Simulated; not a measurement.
**Where Mg_V puts its levels in the gap of LiMgVO4 (Cmcm)**

Aim: at which Fermi levels does Mg_V in LiMgVO4 (Cmcm) change its charge? The model is a cell of 56 host atoms with 1 V taken out and 1 Mg put in.

Calculated with an electronic-structure code; place-levels on PBEsol runs: charge-transition levels and formation energies with image-charge correction and potential alignment at the atomic sites.

### 1. The starting structure

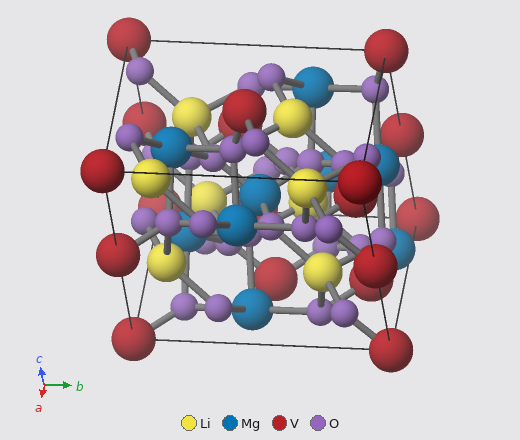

Start, viewed slightly off an axis; lithium yellow, magnesium blue, vanadium red, oxygen purple. Bonds to atoms that aren't drawn are left out. Some periodic images of atoms are drawn too.

The cell holds 56 atoms: 8 Li, 9 Mg, 7 V and 32 O. Cell: a = 10.594 Å, b = 8.385 Å, c = 10.248 Å, α = 68.5°, β = 47.4°, γ = 64.1°. It derives from LiMgVO4 (space group Cmcm). Nearest the centre at fractional (0.698, 0.552, 0.448): Mg23 at 0.00 Å, O39 at 1.68 Å, O44 at 1.68 Å, O52 at 1.75 Å, O31 at 1.75 Å, Li7 at 2.64 Å, Li2 at 3.12 Å, Li3 at 3.12 Å.

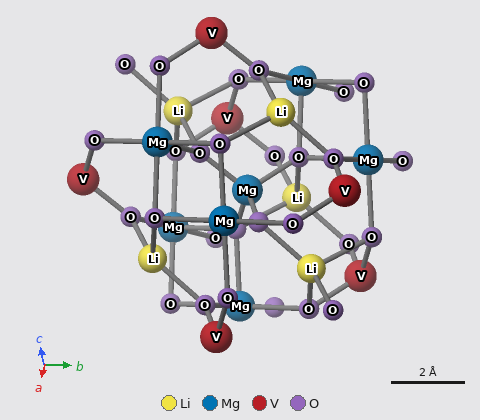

The atoms within 5 Å of the centre.

Screening for the image-charge correction: ε∞ = (3.63, 3.69, 3.60), ε0 = (12.15, 8.58, 7.38), from a response run on this crystal (DFPT, PBEsol) at that run's own cell.

The cell's shortest repeat is 8.4 Å.

### 2. Charge states

A transition level is the Fermi level at which two charge states cost the same, so each charge needs its own total energy, at its own relaxed structure.

Random displacements of about 0.05 Å break the site symmetry at the start, so that the relaxation can reach a distorted minimum if there is one. Forces are taken at one point at (¼, ¼, ¼). The cell holds 3 electrons more than the neutral one, with a uniform background that keeps it neutral on the whole.

The sampling was tested on the host first: at the k-points planned (1x1x1 shifted 0.25 0.25 0.25) its energy lies 0.001 eV an atom from the dense-mesh value, under the bound of 0.02 eV set for this test; that bounds the host's error, not the defect's.

One of the inputs; charge, spin and start change from state to state.

Input file qm3.relax/input.yaml:

```yaml
crystal:
  lattice:
    - [0.0, 8.5717248, 6.22503206]
    - [5.61714234, 0.0, 6.22503206]
    - [5.61714234, 8.5717248, 0.0]
  atoms:
    - { symbol: Li, position: [0.4561773, 0.2938227, 0.2061773] }
    - { symbol: Li, position: [0.4561773, 0.2938227, 0.7061773] }
    - { symbol: Li, position: [0.9561773, 0.7938227, 0.2061773] }
[... 1 atom line left out ...]
    - { symbol: Li, position: [0.0438227, 0.2061773, 0.2938227] }
[... 1 atom line left out ...]
    - { symbol: Li, position: [0.5438227, 0.7061773, 0.2938227] }
    - { symbol: Li, position: [0.5438227, 0.7061773, 0.7938227] }
    - { symbol: Mg, position: [0.0, 0.5, 0.0] }
    - { symbol: Mg, position: [0.0, 0.5, 0.5] }
[... 1 atom line left out ...]
    - { symbol: Mg, position: [0.5, 0.0, 0.5] }
[... 1 atom line left out ...]
    - { symbol: Mg, position: [0.25, 0.75, 0.75] }
    - { symbol: Mg, position: [0.75, 0.25, 0.25] }
    - { symbol: Mg, position: [0.75, 0.25, 0.75] }
[... 6 atom lines left out ...]
    - { symbol: V, position: [0.69765624, 0.55234376, 0.44765624] }
[... 2 atom lines left out ...]
    - { symbol: O, position: [0.35567399, 0.61446977, 0.88553023] }
    - { symbol: O, position: [0.85567399, 0.11446977, 0.38553023] }
[... 3 atom lines left out ...]
    - { symbol: O, position: [0.75754378, 0.49245622, 0.26235582] }
[... 7 atom lines left out ...]
    - { symbol: O, position: [0.86446977, 0.60567399, 0.39432601] }
[... 4 atom lines left out ...]
    - { symbol: O, position: [0.64432601, 0.38553023, 0.61446977] }
[... 7 atom lines left out ...]
    - { symbol: O, position: [0.51235582, 0.73764418, 0.50754378] }
    - { symbol: O, position: [0.13553023, 0.39432601, 0.10567399] }
[... 2 atom lines left out ...]
    - { symbol: O, position: [0.63553023, 0.89432601, 0.60567399] }
  supercell: [1, 1, 1]
  defects: [{ substitution: { at: 22, symbol: Mg } }]
total_charge: -3
basis:
  ecutwfc: 420
  xc_grid: 2
hamiltonian:
  xc: pbesol
kpoints:
  mp_grid: { grid: [1, 1, 1], shift: [0.25, 0.25, 0.25] }
scf:
  occupations: { method: fixed }
  max_iter: 60
output:
  forces: true
  charged_corrections: { epsilon: [3.63, 3.69, 3.6], static_epsilon: [12.15, 8.58, 7.38] }
relax:
  f_tol: 0.02
  max_steps: 80
  random_displacement: { amplitude: 0.05, seed: 8361 }
checkpoint:
  write: "../qm3.relax.run"
  compress: false
  write_wavefunctions: true
  write_every: 100000
```

Command:

```console
$ dft run input.yaml --threads 4 --pin off --max-ram 7536MiB --backend cpu --events-out ev --progress --plain --runs-dir out
```

The relaxed structure is kept and the sampling changed to a 2×2×2 shifted mesh.

The run of this state that the levels use, under PBEsol:

Input file qm3.point/input.yaml:

```yaml
crystal:
  checkpoint: "../qm3.relax.run"
  host: checkpoint
total_charge: -3
basis:
  ecutwfc: 420
  xc_grid: 2
hamiltonian:
  xc: pbesol
kpoints:
  mp_grid: { grid: [2, 2, 2], shift: [0.5, 0.5, 0.5] }
scf:
  occupations: { method: fermi_dirac, width: 0.01 }
  max_iter: 60
output:
  forces: true
  eigenvalues: true
  charged_corrections:
    epsilon: [3.63, 3.69, 3.6]
    static_epsilon: [12.15, 8.58, 7.38]
    defect_position: [0.697656, 0.552344, 0.447656]
  eigenstates: { localisation: true }
  populations: true
checkpoint:
  read: "../qm3.relax.run"
  write: "../qm3.point.run"
  compress: false
  write_wavefunctions: false
  write_every: 100000
```

Relaxations under PBEsol at one point at (¼, ¼, ¼); times on 4 threads of Arm Neoverse V1, shared host:

| charge | moment (μB) | occupations | outcome | steps | largest displacement against the far atoms (Å) | time |
| --- | --- | --- | --- | --- | --- | --- |
| −3 | 0 | fixed | converged | 12 | 1.01 | 96 s |
| −2 | 1 | fixed | converged | 14 | 0.91 | 5.2 min |
| −1 | 0 | fixed | converged | 7 | 0.25 | 79 s |
| 0 | 1 | fixed | converged | 10 | 0.29 | 3.3 min |
| −1 | 2 | fixed | converged | 7 | 0.25 | 2.1 min |

Single points under PBEsol at a 2×2×2 shifted mesh; times on 4 threads of Arm Neoverse V1, shared host:

| charge | moment (μB) | occupations | outcome | time |
| --- | --- | --- | --- | --- |
| −3 | 0 | fermi-dirac | converged | 44 s |
| −2 | 1 | fermi-dirac | converged | 2.2 min |
| −1 | 0 | fermi-dirac | converged | 74 s |
| 0 | 1 | fermi-dirac | converged | 2 min |
| −1 | 2 | fermi-dirac | converged | 2.1 min |

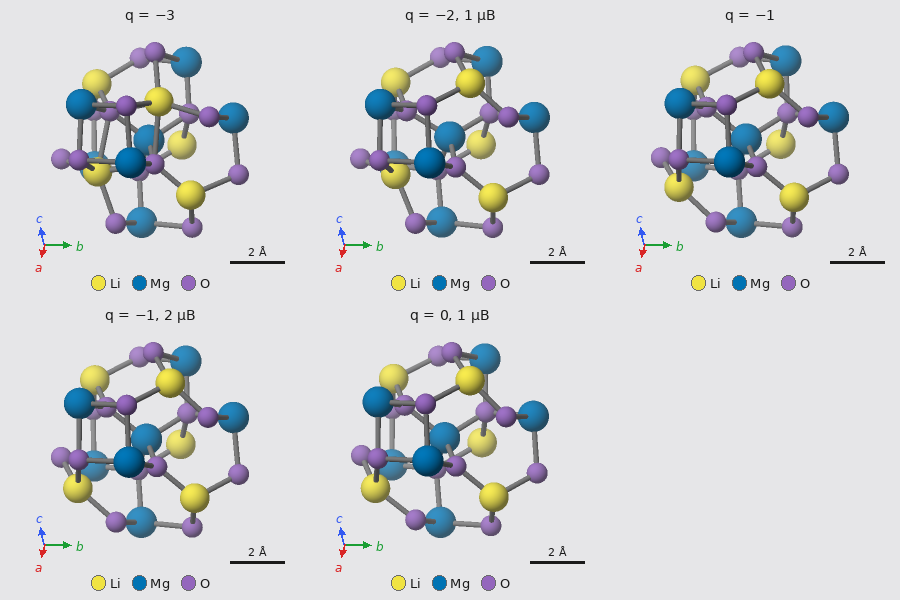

The structures near the centre after relaxation with PBEsol, by charge.

Distances (Å) from Mg23 to the nearest atoms after relaxation with PBEsol:

| charge | moment (μB) | 1. | 2. | 3. | 4. | 5. | 6. |
| --- | --- | --- | --- | --- | --- | --- | --- |
| −3 | 0 | O 1.89 | O 1.89 | O 1.89 | O 1.89 | Li 2.38 | Li 2.38 |
| −2 | 1 | O 1.88 | O 1.91 | O 1.91 | O 1.94 | Li 2.49 | Li 2.50 |
| −1 | 0 | O 1.92 | O 1.92 | O 1.92 | O 1.92 | Li 2.55 | Li 3.14 |
| −1 | 2 | O 1.90 | O 1.90 | O 1.93 | O 1.93 | Li 2.51 | Li 3.18 |
| 0 | 1 | O 1.92 | O 1.92 | O 1.93 | O 1.93 | Li 2.71 | Li 3.19 |

### 3. place-levels, PBEsol

A charged cell interacts with its images and the background, and its potential has another zero than the host's. place-levels removes the first by a point-charge model, screened by the static dielectric constant since the ions have relaxed around the charge, and the second by comparing potentials at atoms far from the defect.

The host is a run of the defect-free crystal in the same cutoffs, grids and k-points, so that basis and sampling errors cancel in part in the differences. Its band edges come from a run of the primitive cell that searches the zone for them. The host is run in a cell of 28 atoms on a matching mesh. Chemical potentials are energies per atom of V (bcc) and Mg (hcp), run with the same functional and cutoff.

Input file levels.point.yaml:

```yaml
host:
  run: host.point.run
  levels_from: { run: edges.point.run }
states: [qm3.point.run, qm2_M1.point.run, qm1.point.run, q0_M1.point.run, qm1_M2.point.run]
geometry_from:
  qm3.point.run: qm3.relax.run
  qm2_M1.point.run: qm2_M1.relax.run
  qm1.point.run: qm1.relax.run
  q0_M1.point.run: q0_M1.relax.run
  qm1_M2.point.run: qm1_M2.relax.run
  host.point.run: host.relax.run
chemical_potentials:
  V:
    energy: -2885.290595
    dataset: "<sha256 of the dataset>"
  Mg:
    energy: -1912.053531
    dataset: "<sha256 of the dataset>"
epsilon: [3.63, 3.69, 3.6]
static_epsilon: [12.15, 8.58, 7.38]
vertical:
  - { from: qm3.point.run, to: qm3.point_neutral.run }
  - { from: qm2_M1.point.run, to: qm2_M1.point_neutral.run }
  - { from: qm1.point.run, to: qm1.point_neutral.run }
  - { from: qm1_M2.point.run, to: qm1_M2.point_neutral.run }
```

Command:

```console
$ dft place-levels levels.point.yaml -- --threads 4 --pin off --max-ram 7536MiB
```

Numbers of over 12 decimals in the logs are rounded to 6 here.

The log of the run:

```text
[... repeated set-up lines and file paths are left out, and long positions are rounded to six places ...]
(0/-1) 0.564 eV above the valence edge, 2.850 eV under the conduction edge
(-1/-2) 1.626 eV above the valence edge, 1.788 eV under the conduction edge
(-2/-3) 2.337 eV above the valence edge, 1.077 eV under the conduction edge
formation energy of charge 0: +8.595 eV with the Fermi level at the valence edge
formation energy of charge -1: +9.160 eV with the Fermi level at the valence edge
formation energy of charge -2: +10.786 eV with the Fermi level at the valence edge
formation energy of charge -3: +13.123 eV with the Fermi level at the valence edge
vertical -3 to 0: no energy, since no alignment is typed
  the change from vertical[0].from (qm3.point.run) to vertical[0].to (qm3.point_neutral.run): by its potential at epsilon [3.63, 3.69, 3.6] it stands at 0.729 0.526 0.473, with an rms radius of about 2.9 Å (1.7 1.7 1.7 Å across the planes of the cell's [...]
vertical -2 to 0: no energy, since no alignment is typed
  the change from vertical[1].from (qm2_M1.point.run) to vertical[1].to (qm2_M1.point_neutral.run): by its potential at epsilon [3.63, 3.69, 3.6] it stands at 0.709 0.536 0.466, with an rms radius of about 2.9 Å (1.8 1.8 1.5 Å across the planes of the cell's [...]
vertical -1 to 0: no energy, since no alignment is typed
  the change from vertical[2].from (qm1.point.run) to vertical[2].to (qm1.point_neutral.run): by its potential at epsilon [3.63, 3.69, 3.6] it stands at 0.713 0.536 0.463, with an rms radius of about 2.5 Å (1.4 1.4 1.4 Å across the planes of the cell's [...]
vertical -1 to 0: no energy, since no alignment is typed
  the change from vertical[3].from (qm1_M2.point.run) to vertical[3].to (qm1_M2.point_neutral.run): by its spins about the atoms it stands at 0.616 0.634 0.370, with an rms radius of about 2.7 Å (1.6 1.6 1.6 Å across the planes of the cell's vectors); [...]
  edges by pbesol of host.levels_from (edges.point.run), its mesh sampled to repeats of 30.74 Å (the valence edge +0.114 eV and the conduction edge -0.045 eV from those of the host's own run), gap 3.414 eV; the host is sampled to repeats of 16.77 Å
  the defect's cells are sampled to repeats of 16.77 Å, like sampling
  charge 0: +0.000 eV for its dipole among its images, +0.000 omitted
  charge -1: -57023.6626 eV with its correction of +0.459 eV, at epsilon [12.15, 8.58, 7.38], aligned at sites: -0.1922 eV, mean over 26 atomic sites at or beyond 4.19 Å from the defect at [0.6977, 0.5523, 0.4477], with +0.005087 for the charge's moments and [...]
  charge -2: -57016.7294 eV with its correction of +1.357 eV, at epsilon [12.15, 8.58, 7.38], aligned at sites: -0.1452 eV, mean over 26 atomic sites at or beyond 4.19 Å from the defect at [0.6977, 0.5523, 0.4477], with -0.010148 for the charge's moments and [...]
  states[1] (qm2_M1.point.run): levels filled in part (TS 0.002 eV): its energy is of no whole electron's
  charge -3: -57009.0856 eV with its correction of +2.611 eV, at epsilon [12.15, 8.58, 7.38], aligned at sites: -0.0700 eV, mean over 26 atomic sites at or beyond 4.19 Å from the defect at [0.6977, 0.5523, 0.4477], with +0.000000 for the charge's moments and [...]
  charge -1: states[2] (qm1.point.run) stands 0.646 eV higher, with a moment of 0.00 μB against 2.00
  states[2] (qm1.point.run): levels filled in part (TS 0.006 eV): its energy is of no whole electron's
  of states[3] (q0_M1.point.run): its alignment with the host at atomic sites is doubtful: the mean over the far sites moves by -0.1273 eV from their farther parts to their nearer, more than 0.05 eV. [...]
  of states[4] (qm1_M2.point.run): it parts from the run at its places by a charge that spreads by about 1.6 Å along one vector (1.3 Å or more is wide), by the spins about the atoms, where the cell does not tell a trapped carrier from a band state. [...]
  of states[1] (qm2_M1.point.run): it parts from the run at its places by a charge that spreads by about 1.8 Å along one vector (1.3 Å or more is wide), by its potential at epsilon [3.63, 3.69, 3.6], taken for that of held ions (one typed too small widens [...]
  of states[0] (qm3.point.run): it parts from the run at its places by a charge that spreads by about 1.7 Å along one vector (1.3 Å or more is wide), by its potential at epsilon [3.63, 3.69, 3.6], taken for that of held ions (one typed too small widens it), [...]
  of states[2] (qm1.point.run): it parts from the run at its places by a charge that spreads by about 1.4 Å along one vector (1.3 Å or more is wide), by its potential at epsilon [3.63, 3.69, 3.6], taken for that of held ions (one typed too small widens it), [...]
  of vertical[0].from (qm3.point.run): its displacements don't fall off away from the defect: farther atoms stand 0.061 Å off the host's places. [...]
  vertical[0].to (qm3.point_neutral.run): levels filled in part (TS 0.002 eV): its energy is of no whole electron's
  of vertical[0].to (qm3.point_neutral.run): its displacements don't fall off away from the defect: farther atoms stand 0.061 Å off the host's places. [...]
  vertical[1].from (qm2_M1.point.run): levels filled in part (TS 0.002 eV): its energy is of no whole electron's
  of vertical[1].from (qm2_M1.point.run): its displacements don't fall off away from the defect: farther atoms stand 0.051 Å off the host's places. [...]
  vertical[1].to (qm2_M1.point_neutral.run): levels filled in part (TS 0.003 eV): its energy is of no whole electron's
  of vertical[1].to (qm2_M1.point_neutral.run): its displacements don't fall off away from the defect: farther atoms stand 0.051 Å off the host's places. [...]
  vertical[2].from (qm1.point.run): levels filled in part (TS 0.006 eV): its energy is of no whole electron's
  of vertical[2].from (qm1.point.run): its displacements don't fall off away from the defect: farther atoms stand 0.02 Å off the host's places. [...]
  vertical[2].to (qm1.point_neutral.run): levels filled in part (TS 0.004 eV): its energy is of no whole electron's
  of vertical[2].to (qm1.point_neutral.run): its displacements don't fall off away from the defect: farther atoms stand 0.02 Å off the host's places. [...]
  of vertical[3].from (qm1_M2.point.run): its displacements don't fall off away from the defect: farther atoms stand 0.026 Å off the host's places. [...]
  vertical[3].to (qm1_M2.point_neutral.run): levels filled in part (TS 0.004 eV): its energy is of no whole electron's
  of vertical[3].to (qm1_M2.point_neutral.run): its displacements don't fall off away from the defect: farther atoms stand 0.026 Å off the host's places. [...]
```

Run time: 0.6 s. Hardware: 4 threads of Arm Neoverse V1, shared host.

Under PBEsol the gap is 3.41 eV, (0/−1) 0.56, (−1/−2) 1.63, (−2/−3) 2.34 eV.

Levels between the charges placed, in eV above the valence top:

|  | gap (eV) | (0/−1) | (−1/−2) | (−2/−3) |
| --- | --- | --- | --- | --- |
| PBEsol | 3.41 | 0.56 | 1.63 | 2.34 |

Corrections by state:

| charge | moment (μB) | image terms and alignment (eV) | band filling (eV) | ε used | over the lowest of its charge, as the program ranks them, band filling apart (eV) |
| --- | --- | --- | --- | --- | --- |
| 0 | 1.0 | 0.000 | - | - | 0.000 |
| −1 | 2.0 | 0.459 | - | principal values (7.38, 8.58, 12.15) | 0.000 |
| −2 | 1.0 | 1.357 | - | principal values (7.38, 8.58, 12.15) | 0.000 |
| −3 | 0.0 | 2.611 | - | principal values (7.38, 8.58, 12.15) | 0.000 |
| −1 | 0.0 | 0.486 | - | principal values (7.38, 8.58, 12.15) | 0.646 |

The charged structures listed were also run neutral, and place-levels reads from each pair, by the potential or the spins, how wide the charge is by which they differ; that can be the carrier of either run.

| charge | rms radius (Å) | spread where it is widest against the cell (Å) | wide from (Å) | reading |
| --- | --- | --- | --- | --- |
| −1 | 2.7 | 1.56 | 1.30 | wide |
| −2 | 2.9 | 1.78 | 1.30 | wide |
| −3 | 2.9 | 1.70 | 1.30 | wide |

The neutral runs of these pairs need not share the spin of the lowest neutral state, and very wide values only mean spread over the cell.

From the program's caveats on the states, each cut to its opening words:

- charge 0 (1 μB): its alignment with the host at atomic sites is doubtful: the mean over the far sites moves by -0.1273 eV from their farther parts to their nearer, more than [...]
- charge 0 (1 μB): its displacements don't fall off away from the defect: farther atoms stand 0.024 Å off the host's places
- charge −1 (2 μB): it parts from the run at its places by a charge that spreads by about 1.6 Å along one vector (1.3 Å or more is wide), by the spins about the atoms, where the [...]
- charge −1 (2 μB): its alignment with the host at atomic sites is doubtful: the mean over the far sites moves by -0.1026 eV from their farther parts to their nearer, more than [...]
- charge −1 (2 μB): its displacements don't fall off away from the defect: farther atoms stand 0.026 Å off the host's places
- charge −2 (1 μB): it parts from the run at its places by a charge that spreads by about 1.8 Å along one vector (1.3 Å or more is wide), by its potential at epsilon [3.63, 3.69, [...]
- charge −2 (1 μB): its alignment with the host at atomic sites is doubtful: the mean over the far sites moves by -0.0852 eV from their farther parts to their nearer, more than [...]
- charge −2 (1 μB): its displacements don't fall off away from the defect: farther atoms stand 0.051 Å off the host's places
- charge −3: it parts from the run at its places by a charge that spreads by about 1.7 Å along one vector (1.3 Å or more is wide), by its potential at epsilon [3.63, 3.69, [...]
- charge −3: its alignment with the host at atomic sites is doubtful: the mean over the far sites moves by -0.0607 eV from their farther parts to their nearer, more than [...]
- charge −3: its displacements don't fall off away from the defect: farther atoms stand 0.061 Å off the host's places
- charge −1: it parts from the run at its places by a charge that spreads by about 1.4 Å along one vector (1.3 Å or more is wide), by its potential at epsilon [3.63, 3.69, [...]
- charge −1: its alignment with the host at atomic sites is doubtful: the mean over the far sites moves by -0.0931 eV from their farther parts to their nearer, more than [...]
- charge −1: its displacements don't fall off away from the defect: farther atoms stand 0.02 Å off the host's places

Chemical potentials of the elements' reference phases, run alike. Formation energies (elemental references), with the Fermi level at the valence top and at the conduction bottom (gap 3.41 eV):

| charge | at valence top (eV) | at conduction bottom (eV) | correction included (eV) |
| --- | --- | --- | --- |
| 0 | 8.60 | 8.60 | 0.00 |
| −1 | 9.16 | 5.75 | 0.46 |
| −2 | 10.79 | 3.96 | 1.36 |
| −3 | 13.12 | 2.88 | 2.61 |

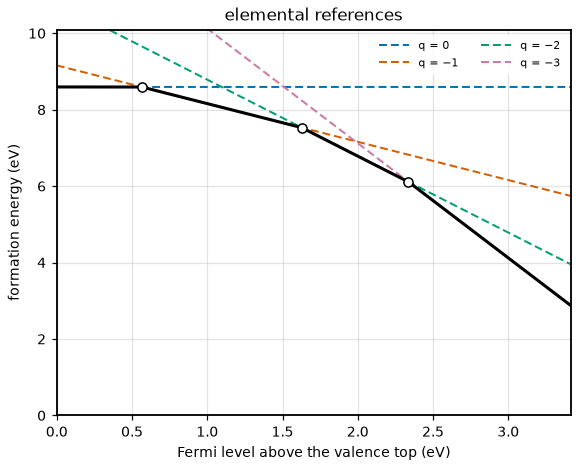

Formation energy against Fermi level; the thick line follows the lowest charge state and circles mark the transition levels.

(Part 1 of 2 ends here.)

[Logs are printed without paths, hosts, clocks, repeated set-up lines and the standing remarks that a program may print on its own settings, such as how far it seeks lower states.]

[Hosts, paths, dates, database ids (printed as entryN), source tags and the programs' standing remarks are cut or masked in the printed files.]

[Where a table of states has a column of steps, it counts the stored structures, which are thinned; the runs took as many ionic steps or more.]

[A defect's name tells the site on which it was built; relaxed atoms can leave that site.]

[For some hosts the program warned that the k-mesh of the response run may be too coarse for force constants and the static dielectric constant; such warnings are not shown here.]
